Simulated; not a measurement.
# Single-point calculation of BNH₆

BNH₆ (B(NH3)H3), computed with RKS B2GP-PLYP/6-31++G**.

Some settings of this run were made unusual or wrong on purpose. The geometry comes from this level: r2SCAN-D4/def2-TZVP. Figures and captions count atoms from 1; the log counts them from 0 in places.

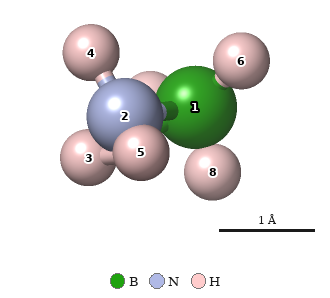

**Figure 1.** The structure as given in the input (ball-and-stick view, seen at a tilt; atoms are numbered from 1 in the order of the input). Bond lengths as drawn: B–H 0.71 to 1.40 Å, B–N 1.22 Å, H–H 0.82 Å and H–N 0.50 to 0.79 Å.

## The input
```yaml
crystal:
  periodic: [false, false, false]
  atoms:
    - {symbol: B, position_ang: [-0.025268, 0.045091, -0.602872]}
    - {symbol: N, position_ang: [0.134727, -0.038635, 0.607051]}
    - {symbol: H, position_ang: [-0.519962, -0.028374, 0.705542]}
    - {symbol: H, position_ang: [0.284589, 0.735247, 0.636875]}
    - {symbol: H, position_ang: [0.128794, -0.525402, 0.721425]}
    - {symbol: H, position_ang: [0.770864, -0.015950, -0.712882]}
    - {symbol: H, position_ang: [-0.561711, 0.614723, -0.708835]}
    - {symbol: H, position_ang: [-0.429849, -0.526873, -0.703260]}
basis:
  gaussian: {orbitals: "6-31++G**", final_grid: {core_spheres: 8, valence_spheres: 7, degree: 23}}
hamiltonian: {xc: {name: B2GP-PLYP}}
output: {forces: true}
```

Launch command:
```bash
dft run in.yaml --threads 4 --pin off --events-out ev --progress --plain --max-ram 3916MiB
```

## What the program printed
```
Functional definition: B2GP-PLYP
  name "B2GP-PLYP"
  cite "Karton, Tarnopolsky, Lamère, Schatz & Martin, J. Phys. Chem. A 112, 12868 (2008) doi:10.1021/jp801805p"
  cite "Becke, Phys. Rev. A 38, 3098 (1988) doi:10.1103/PhysRevA.38.3098"
  cite "Lee, Yang & Parr, Phys. Rev. B 37, 785 (1988) doi:10.1103/PhysRevB.37.785"
  parameter a = 0.65
  parameter c = 0.36
  exchange = (1 - a)*b88_x + a*exact_x
  correlation = (1 - c)*lyp_c + c*(mp2_os + mp2_ss)
666 factors; integrals over basis functions are off by at most 6.4e-4 eV
mean field evaluation 1: about -2192.0940 eV, gradient 7.9e1 eV
mean field evaluation 2: about -2192.0864 eV, gradient 7.9e1 eV
mean field evaluation 4: about -2202.8512 eV, gradient 3.0e0 eV
mean field evaluation 8: about -2202.8697 eV, gradient 2.5e-2 eV
mean field -2202.86974916 eV, -80.9539701229 hartree, gradient 2.4e-6 eV, S^2 0.000000; 0 other end points of the search recorded, 0 dependent functions left out
2 core orbitals not correlated: weight in the atoms' cores, before any rotation towards them, 1.000 or more for the frozen orbitals, at most 0.000 for the correlated occupied ones
reference -2202.86989770 eV, -80.9539755816 hartree; 7, 7 occupied and 65, 65 virtual orbitals, 666 factors
second order -9.26997947 eV of doubles, -0.00000000 eV of singles
the calculation of the forces begins
mean field evaluation 16: about -2202.8691 eV, gradient 4.6e-2 eV
Total energy: -2206.20709031 eV, -81.0766151480 hartree
Atom 0 at    -0.025268     0.045091    -0.602872 Å, force    17.803444    16.508575    -3.309135 eV/Å
Atom 1 at     0.134727    -0.038635     0.607051 Å, force    40.930368   143.210874   -27.511340 eV/Å
Atom 2 at    -0.519962    -0.028374     0.705542 Å, force   -55.273492     3.230285    10.482729 eV/Å
Atom 3 at     0.284589     0.735247     0.636875 Å, force     7.502948    19.321474     4.626622 eV/Å
Atom 4 at     0.128794    -0.525402     0.721425 Å, force     7.230616  -165.400862    41.060007 eV/Å
Atom 5 at     0.770864    -0.015950    -0.712882 Å, force    26.162556    -1.036960    -9.553577 eV/Å
Atom 6 at    -0.561711     0.614723    -0.708835 Å, force   -18.459852    22.855204    -6.069360 eV/Å
Atom 7 at    -0.429849    -0.526873    -0.703260 Å, force   -25.896588   -38.688590    -9.725947 eV/Å
Dipole moment:    -0.097201     0.019671     0.815995 e Å
```

## Outcome

```csv
quantity,value
outcome,converged
total energy,−2206.2071 eV
mean-field energy,−2202.8699 eV
SCF solution under orbital rotations,stable
largest force (length of the vector),170.574 eV/Å
dipole moment,3.95 D
hardware,"4 threads of Arm Neoverse V2, 23 GiB of memory available, shared host"
wall time,0.6 s (CPU time 2 s)
peak memory,0.13 GiB
```

The input was spoiled on purpose: squeeze. The run converged all the same; its numbers are those of the faulty input and shouldn't be used.
